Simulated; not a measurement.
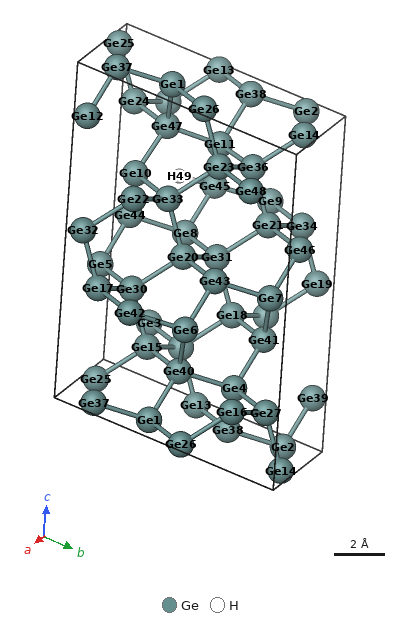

Figure 1. The input geometry (ball-and-stick view of the cell of the calculation, seen slightly off an axis; atoms are numbered from 1 in the order of the input).

## Geometry relaxation of Ge48H (part 1 of 4)

- system: Ge48H (defect cell, 49 atoms in the cell)
- method: DFT PBE, scalar-relativistic, plane waves, PAW, spin-polarised

The structure derives from a Materials Project entry. Figures and captions count atoms from 1; the log counts them from 0 in places.

### Input file
```yaml
crystal:
  lattice:
    - [-5.996379, 3.462011, 6.599378]
    - [5.996379, -3.462011, 6.599378]
    - [5.996379, 10.386033, -6.599378]
  atoms:
    - { symbol: Ge, position: [0.698117, 0.364784, 0.0] }
    - { symbol: Ge, position: [0.198117, 0.864784, 0.0] }
    - { symbol: Ge, position: [0.03145, 0.198117, 0.166667] }
    - { symbol: Ge, position: [0.53145, 0.698117, 0.166667] }
    - { symbol: Ge, position: [0.364784, 0.031451, 0.333333] }
    - { symbol: Ge, position: [0.864784, 0.531451, 0.333333] }
    - { symbol: Ge, position: [0.698117, 0.864784, 0.5] }
    - { symbol: Ge, position: [0.1962132407, 0.3636786675, 0.4990429015], spin: 0.5 }
    - { symbol: Ge, position: [0.03145, 0.698117, 0.666667] }
    - { symbol: Ge, position: [0.5307554479, 0.1939546354, 0.6683154956] }
    - { symbol: Ge, position: [0.3682096539, 0.5266500587, 0.8275929675], spin: 0.5 }
    - { symbol: Ge, position: [0.864784, 0.031451, 0.833333] }
    - { symbol: Ge, position: [0.114784, 0.448117, 0.0] }
    - { symbol: Ge, position: [0.614784, 0.948117, 0.0] }
    - { symbol: Ge, position: [0.448117, 0.28145, 0.166667] }
    - { symbol: Ge, position: [0.948117, 0.78145, 0.166667] }
    - { symbol: Ge, position: [0.781451, 0.114784, 0.333333] }
    - { symbol: Ge, position: [0.281451, 0.614784, 0.333333] }
    - { symbol: Ge, position: [0.114784, 0.948117, 0.5] }
    - { symbol: Ge, position: [0.614784, 0.448117, 0.5] }
    - { symbol: Ge, position: [0.448117, 0.78145, 0.666667] }
    - { symbol: Ge, position: [0.9451457495, 0.278379649, 0.6628171075] }
    - { symbol: Ge, position: [0.781451, 0.614784, 0.833333] }
    - { symbol: Ge, position: [0.281451, 0.114784, 0.833333] }
    - { symbol: Ge, position: [0.385216, 0.051883, 0.0] }
    - { symbol: Ge, position: [0.885216, 0.551883, 0.0] }
    - { symbol: Ge, position: [0.718549, 0.885216, 0.166667] }
    - { symbol: Ge, position: [0.218549, 0.385216, 0.166667] }
    - { symbol: Ge, position: [0.051883, 0.71855, 0.333333] }
    - { symbol: Ge, position: [0.551883, 0.21855, 0.333333] }
    - { symbol: Ge, position: [0.385216, 0.551883, 0.5] }
    - { symbol: Ge, position: [0.885216, 0.051883, 0.5] }
    - { symbol: Ge, position: [0.718549, 0.385216, 0.666667] }
    - { symbol: Ge, position: [0.218549, 0.885216, 0.666667] }
    - { symbol: Ge, position: [0.051883, 0.21855, 0.833333] }
    - { symbol: Ge, position: [0.551883, 0.71855, 0.833333] }
    - { symbol: Ge, position: [0.801883, 0.135216, 0.0] }
    - { symbol: Ge, position: [0.301883, 0.635216, 0.0] }
    - { symbol: Ge, position: [0.135216, 0.968549, 0.166667] }
    - { symbol: Ge, position: [0.635216, 0.468549, 0.166667] }
    - { symbol: Ge, position: [0.46855, 0.801883, 0.333333] }
    - { symbol: Ge, position: [0.96855, 0.301883, 0.333333] }
    - { symbol: Ge, position: [0.801883, 0.635216, 0.5] }
    - { symbol: Ge, position: [0.3030142374, 0.134573602, 0.501808627] }
    - { symbol: Ge, position: [0.1350448739, 0.467252874, 0.6620591362], spin: 0.5 }
    - { symbol: Ge, position: [0.635216, 0.968549, 0.666667] }
    - { symbol: Ge, position: [0.4646204049, 0.3061835112, 0.8333450129] }
    - { symbol: Ge, position: [0.96855, 0.801883, 0.833333] }
    - { symbol: H, position: [0.2481311071, 0.3303650626, 0.6655598762], spin: 0.5 }
magnetization:
  spin_polarized: true
basis:
  ecutwfc: 420
  fft_grid_basis: typed
kpoints:
  mp_grid: { grid: [2, 2, 2] }
hamiltonian:
  xc: pbe
  pseudopotentials: { kind: paw }
scf:
  occupations: { method: gaussian, width: 0.05 }
output:
  forces: true
  stress: false
  eigenvalues: false
  bader: false
  write_density: false
  volumetric_format: npy
  populations: true
relax:
  adjacent_minimum: "off"
  max_steps: 30
  f_tol: 0.05
```

Launch command:
```bash
dft run input.yaml --threads 8 --pin off --max-ram 16384MiB --backend cpu --events-out ev --progress --plain --runs-dir out
```

### The program's output
```
settings of this run that can trade accuracy for cost: output.eigenvalues: false. Do not mix this run's numbers with those of runs without the same settings; the input reference describes each key
Engine: dft, x86_64-unknown-linux-gnu
Pseudopotentials: kind: paw
Pseudopotential: Ge, paw, valence charge 14, recommended cutoff 420 eV (normal), Ge.paw
Pseudopotential: H, paw, valence charge 1, recommended cutoff 420 eV (normal), H.paw
Functional definition: PBE
  parameter kappa = 0.804
  parameter beta = 0.06672455060314922
  exchange = pbe_x(kappa = kappa, mu = beta*pi^2/3)
  correlation = pbe_c(beta = beta)
Crystal: 49 atoms, lattice volume = 1096.000 Å³
Basis set: ecut = 420 eV, 21365 PW (Γ), exchange–correlation on 128×128×192 points (8 copies of the dense FFT grid, shifted against one another)
Bands: 405, of which v1, the nominal top of the filled ones, is band 337 counted from 1 (336 counted from 0)
Symmetry: 1 space group operations
Space group: P1 (ITA 1), of the structure as read, at distance tolerance 1.0e-4 Å
Magnetic group: BNS 1.1 (UNI 1), of the structure as read, at distance tolerance 1.0e-4 Å
k-points: 8
Non-local potential: Ge, projectors of the file, l = 0: 2, l = 1: 2, l = 2: 3, l = 3: 1
Non-local potential: H, projectors of the file, l = 0: 2, l = 1: 1
PAW form: soft (Blöchl's): semilocal exchange-correlation on the pseudo side does not see the compensation charge
PAW one-centre angular grid: Ge, 590 points (default); XC on 64 Gauss nodes
PAW one-centre angular grid: H, 110 points (default); XC on 64 Gauss nodes
Initial density: superposition of atomic densities (chi_scale 0.1, normalization cell)
Starting moments: Σ|m| = 2 μB on 4 of 49 sites
Initial wavefunctions: pseudopotential atomic-orbital guess
Functional: x = pbe(κ = 0.804, μ = 0.2195149727645171), c = pbe(β = 0.06672455060314922)
iter 1 solved again at ethr=1.64e-3 eV; its pass at ethr=3.10e-3 eV (dr2=1.10e1 eV) is discarded
SCF iter   1: F=—  HF=-206172.585593 eV  |F-HF|=—  |Δ(HF+E_count)|=         —  Δρ=2.13e-2 (↑2.05e-2 ↓2.13e-2)  dr2=1.10e1  dr2_m=1.47e0  M=0.758 μB ∫|m|=0.791 μB  β_m=0.30  ethr=1.64e-3  ⟨swp⟩=1.4  Hψ=30425  notcnv=0
preconditioner: auto → Kerker (q_TF=auto, 2.515 Å⁻¹)  [metal: Δε(μ)=0.006 eV  Ē_g=22.291 eV  σ=0.050 eV  W_gap=0.06  n_scr=300 (ndim 8)  ℏωp=29.1 eV  f_vac=0.007  D(μ)=8.36/eV (n_scr^D=32)]
spin=Collinear: Kerker preconditioning applied to the charge; magnetization (m = ρ↑ − ρ↓) channel mixes plain (no charge-response kernel on spin).
SCF iter   2: F=—  HF=-206172.402021 eV  |F-HF|=—  |Δ(HF+E_count)|=   1.84e-1  Δρ=1.64e-2 (↑1.57e-2 ↓1.64e-2)  dr2=7.52e0  dr2_m=7.35e-1  M=0.751 μB ∫|m|=0.784 μB  β_m=0.30  ethr=1.64e-3  ⟨swp⟩=1.0  Hψ=6480  notcnv=0
SCF iter   3: F=—  HF=-206171.412432 eV  |F-HF|=—  |Δ(HF+E_count)|=   9.90e-1  Δρ=6.90e-3 (↑6.86e-3 ↓6.90e-3)  dr2=6.71e-1  dr2_m=3.66e-1  M=0.865 μB ∫|m|=0.890 μB  β_m=0.30  ethr=1.12e-3  ⟨swp⟩=3.2  Hψ=8454  notcnv=0
SCF iter   4: F=—  HF=-206171.452639 eV  |F-HF|=—  |Δ(HF+E_count)|=   4.02e-2  Δρ=4.88e-3 (↑4.88e-3 ↓4.78e-3)  dr2=3.31e-1  dr2_m=1.82e-1  M=0.790 μB ∫|m|=0.827 μB  β_m=0.30  ethr=9.97e-5  ⟨swp⟩=3.3  Hψ=12946  notcnv=0  defer=708
SCF iter   5: F=—  HF=-206171.561424 eV  |F-HF|=—  |Δ(HF+E_count)|=   1.09e-1  Δρ=3.25e-3 (↑3.25e-3 ↓3.20e-3)  dr2=6.61e-2  dr2_m=9.12e-2  M=0.719 μB ∫|m|=0.763 μB  β_m=0.30  ethr=4.91e-5  ⟨swp⟩=2.0  Hψ=7656  notcnv=0  defer=824
SCF iter   6: F=—  HF=-206171.606748 eV  |F-HF|=—  |Δ(HF+E_count)|=   4.53e-2  Δρ=2.28e-3 (↑2.14e-3 ↓2.28e-3)  dr2=1.78e-2  dr2_m=4.56e-2  M=0.707 μB ∫|m|=0.754 μB  β_m=0.30  ethr=9.82e-6  ⟨swp⟩=2.0  Hψ=11249  notcnv=0  defer=836
SCF iter   7: F=—  HF=-206171.625694 eV  |F-HF|=—  |Δ(HF+E_count)|=   1.89e-2  Δρ=1.57e-3 (↑1.49e-3 ↓1.57e-3)  dr2=2.46e-3  dr2_m=2.26e-2  M=0.727 μB ∫|m|=0.775 μB  β_m=0.30  ethr=2.65e-6  ⟨swp⟩=2.4  Hψ=9186  notcnv=0  defer=836
Mixer restart at iter 7: flushing history
spin-set hold released at iteration 7 (site moments contracting): the magnetisation degrees of freedom join the quasi-Newton model from the next iteration; the mixer history was flushed
SCF iter   8: F=—  HF=-206171.627059 eV  |F-HF|=—  |Δ(HF+E_count)|=   1.37e-3  Δρ=1.10e-3 (↑1.06e-3 ↓1.10e-3)  dr2=1.82e-3  dr2_m=1.14e-2  M=0.723 μB ∫|m|=0.773 μB  β_m=0.62  ethr=3.65e-7  ⟨swp⟩=2.0  Hψ=11261  notcnv=0  defer=843
SCF iter   9: F=—  HF=-206171.631503 eV  |F-HF|=—  |Δ(HF+E_count)|=   4.44e-3  Δρ=1.50e-4 (↑1.29e-4 ↓1.50e-4)  dr2=7.02e-4  dr2_m=1.14e-4  M=0.714 μB ∫|m|=0.772 μB  β_m=0.59  ethr=2.70e-7  ⟨swp⟩=2.7  Hψ=11309  notcnv=0  defer=845
SCF iter  10: F=—  HF=-206171.631731 eV  |F-HF|=—  |Δ(HF+E_count)|=   2.28e-4  Δρ=6.81e-5 (↑6.23e-5 ↓6.81e-5)  dr2=4.19e-4  dr2_m=1.95e-5  M=0.712 μB ∫|m|=0.771 μB  β_m=0.79  ethr=1.04e-7  ⟨swp⟩=2.0  Hψ=11183  notcnv=0  defer=863
SCF iter  11: F=—  HF=-206171.632018 eV  |F-HF|=—  |Δ(HF+E_count)|=   2.87e-4  Δρ=1.80e-5 (↑1.52e-5 ↓1.80e-5)  dr2=4.23e-5  dr2_m=9.10e-7  M=0.710 μB ∫|m|=0.769 μB  β_m=0.90  ethr=6.22e-8  ⟨swp⟩=2.5  Hψ=7338  notcnv=0  defer=863
SCF iter  12: F=—  HF=-206171.632022 eV  |F-HF|=—  |Δ(HF+E_count)|=   4.14e-6  Δρ=1.19e-5 (↑9.17e-6 ↓1.19e-5)  dr2=8.07e-6  dr2_m=7.17e-7  M=0.710 μB ∫|m|=0.769 μB  β_m=0.95  ethr=6.28e-9  ⟨swp⟩=3.0  Hψ=13204  notcnv=0
SCF iter  13: F=-206171.632023 eV  HF=-206171.632024 eV  |F-HF|=1.52e-6  |Δ(HF+E_count)|=   2.30e-6  Δρ=4.35e-6 (↑4.06e-6 ↓4.35e-6)  dr2=1.11e-6  dr2_m=4.19e-8  M=0.711 μB ∫|m|=0.770 μB  ethr=1.20e-9  ⟨swp⟩=3.0  Hψ=13042  notcnv=0
SCF 1 converged in 13 iterations: F = -206171.632023 eV  dr2 = 1.11e-6
  greatest PAW one-centre occupation: 0.998 electrons in one spin orbital (limit 2), on the Ge atom at site 44 (counted from 0), in its partial waves of l = 2
relax step   1: F+E_penalty+E_count = -206171.63202296 eV  Δ(F+E_penalty+E_count) = +0.000e0 eV  max|allowed force component| = 1.391e0 eV/Å  Δτ_max = 0.0000 Å  (13 SCF iters, dr2 threshold 6.25e-5 eV, accepted)
Initial density: handed on by an earlier stage of this run
Starting moments: Σ|m| = 2 μB on 4 of 49 sites; this step starts from the density that it was given
Initial wavefunctions: those handed on with the density
iter 1 solved again at ethr=1.73e-5 eV; its pass at ethr=3.10e-3 eV (dr2=1.16e-1 eV) is discarded
SCF iter   1: F=—  HF=-206171.860694 eV  |F-HF|=—  |Δ(HF+E_count)|=         —  Δρ=4.51e-3 (↑2.87e-3 ↓4.51e-3)  dr2=1.22e-1  dr2_m=1.15e-1  M=0.481 μB ∫|m|=0.575 μB  β_m=0.30  ethr=1.73e-5  ⟨swp⟩=2.0  Hψ=21521  notcnv=0  defer=871
preconditioner: auto → Kerker (q_TF=auto, 2.515 Å⁻¹)  [metal: Δε(μ)=0.026 eV  Ē_g=22.389 eV  σ=0.050 eV  W_gap=0.28  n_scr=300 (ndim 8)  ℏωp=29.1 eV  f_vac=0.065  D(μ)=7.61/eV (n_scr^D=32)]
spin=Collinear: Kerker preconditioning applied to the charge; magnetization (m = ρ↑ − ρ↓) channel mixes plain (no charge-response kernel on spin).
SCF iter   2: F=—  HF=-206171.905456 eV  |F-HF|=—  |Δ(HF+E_count)|=   4.48e-2  Δρ=3.24e-3 (↑2.04e-3 ↓3.24e-3)  dr2=7.80e-2  dr2_m=5.80e-2  M=0.480 μB ∫|m|=0.561 μB  β_m=0.65  ethr=1.73e-5  ⟨swp⟩=1.9  Hψ=6113  notcnv=0  defer=871
SCF iter   3: F=—  HF=-206171.947757 eV  |F-HF|=—  |Δ(HF+E_count)|=   4.23e-2  Δρ=2.82e-4 (↑2.82e-4 ↓2.77e-4)  dr2=5.59e-3  dr2_m=3.18e-4  M=0.457 μB ∫|m|=0.504 μB  β_m=0.82  ethr=1.16e-5  ⟨swp⟩=2.5  Hψ=7145  notcnv=0  defer=871
SCF iter   4: F=—  HF=-206171.948309 eV  |F-HF|=—  |Δ(HF+E_count)|=   5.52e-4  Δρ=1.46e-4 (↑9.42e-5 ↓1.46e-4)  dr2=1.92e-3  dr2_m=5.96e-5  M=0.422 μB ∫|m|=0.463 μB  β_m=0.76  ethr=8.31e-7  ⟨swp⟩=2.0  Hψ=7430  notcnv=0  defer=877
SCF iter   5: F=—  HF=-206171.948199 eV  |F-HF|=—  |Δ(HF+E_count)|=   1.10e-4  Δρ=8.56e-5 (↑5.63e-5 ↓8.56e-5)  dr2=6.12e-4  dr2_m=2.51e-5  M=0.400 μB ∫|m|=0.437 μB  β_m=0.81  ethr=2.86e-7  ⟨swp⟩=2.1  Hψ=10962  notcnv=0  defer=889
SCF iter   6: F=—  HF=-206171.948240 eV  |F-HF|=—  |Δ(HF+E_count)|=   4.18e-5  Δρ=4.53e-5 (↑4.32e-5 ↓4.53e-5)  dr2=1.14e-4  dr2_m=9.22e-6  M=0.380 μB ∫|m|=0.415 μB  β_m=0.90  ethr=9.09e-8  ⟨swp⟩=2.4  Hψ=10869  notcnv=0  defer=901
iter 7 did not close the SCF: its close was put off for a magnetic moment that had not settled (scf_convergence_deferred on its scf_iter line)
SCF iter   7: F=-206171.948274 eV  HF=-206171.948280 eV  |F-HF|=6.22e-6  |Δ(HF+E_count)|=   3.99e-5  Δρ=2.50e-5 (↑1.79e-5 ↓2.50e-5)  dr2=2.06e-5  dr2_m=3.70e-6  M=0.365 μB ∫|m|=0.398 μB  β_m=0.95  ethr=1.49e-8  ⟨swp⟩=1.1  Hψ=18215  notcnv=0
iter 8 did not close the SCF: its close was put off for a magnetic moment that had not settled (scf_convergence_deferred on its scf_iter line)
SCF iter   8: F=-206171.948304 eV  HF=-206171.948302 eV  |F-HF|=2.25e-6  |Δ(HF+E_count)|=   2.19e-5  Δρ=1.41e-5 (↑1.29e-5 ↓1.41e-5)  dr2=1.90e-6  dr2_m=1.62e-6  M=0.351 μB ∫|m|=0.382 μB  β_m=0.98  ethr=3.07e-9  ⟨swp⟩=1.0  Hψ=14423  notcnv=0
iter 9 did not close the SCF: its close was put off for a magnetic moment that had not settled (scf_convergence_deferred on its scf_iter line)
SCF iter   9: F=-206171.948312 eV  HF=-206171.948312 eV  |F-HF|=4.22e-7  |Δ(HF+E_count)|=   9.69e-6  Δρ=1.21e-5 (↑1.01e-5 ↓1.21e-5)  dr2=8.11e-7  dr2_m=1.10e-6  M=0.343 μB ∫|m|=0.374 μB  β_m=0.99  ethr=2.82e-10  ⟨swp⟩=1.0  Hψ=18404  notcnv=0
iter 10 did not close the SCF: its close was put off for a magnetic moment that had not settled (scf_convergence_deferred on its scf_iter line)
SCF iter  10: F=-206171.948319 eV  HF=-206171.948319 eV  |F-HF|=4.59e-7  |Δ(HF+E_count)|=   7.00e-6  Δρ=9.71e-6 (↑7.80e-6 ↓9.71e-6)  dr2=8.24e-7  dr2_m=7.06e-7  M=0.334 μB ∫|m|=0.364 μB  β_m=0.99  ethr=1.20e-10  ⟨swp⟩=1.0  Hψ=18972  notcnv=0
SCF iter  11: F=-206171.948325 eV  HF=-206171.948325 eV  |F-HF|=3.14e-7  |Δ(HF+E_count)|=   5.95e-6  Δρ=6.82e-6 (↑6.36e-6 ↓6.82e-6)  dr2=4.27e-7  dr2_m=4.17e-7  M=0.325 μB ∫|m|=0.355 μB  ethr=1.20e-10  ⟨swp⟩=1.0  Hψ=18912  notcnv=0
SCF 2 converged in 11 iterations: F = -206171.948325 eV  dr2 = 4.27e-7
[... from here on the iterations of each SCF are left out, up to the last one ...]
```

Timing: the run behind this (49 atoms in its input) took 11 min of wall time on 8 threads of Intel Xeon Platinum 8259CL (Skylake/Cascade Lake), with a peak memory of 12 GiB. The host was shared, and the program was a development build.
